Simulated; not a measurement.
# Bands of TlBr along high-symmetry lines

TlBr in the cubic space group Pm3̄m, a = 3.980 Å. The bands below were calculated with the PBEsol functional and spin–orbit coupling (a plane-wave cutoff of 420 eV and 6 × 6 × 6 k-points). Dots are the computed points. Zero is the top of the valence band.

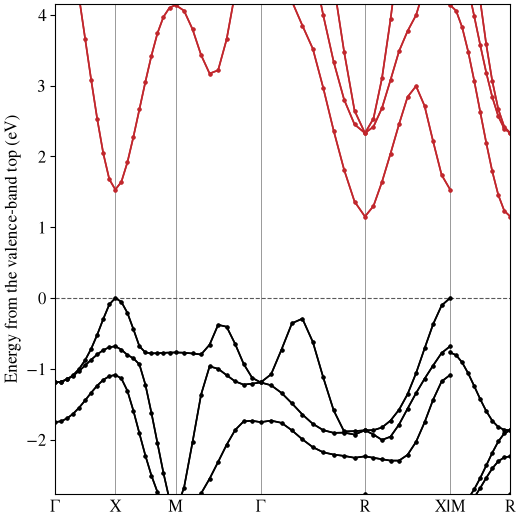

Along this path the valence-band top lies at X and the conduction-band bottom at R. That makes an indirect gap of 1.15 eV. Vertical transitions start at 1.53 eV, at X. PBEsol as a rule gives too small a gap, so the measured one is probably larger.

The run (SCF, optical response and bands, PBEsol, spin-orbit, TlBr, 2 atoms, k-mesh 6×6×6, cutoff 420 eV, dense mesh 8×8×8) took 20 s on 8 threads of Arm Neoverse V2, shared host.
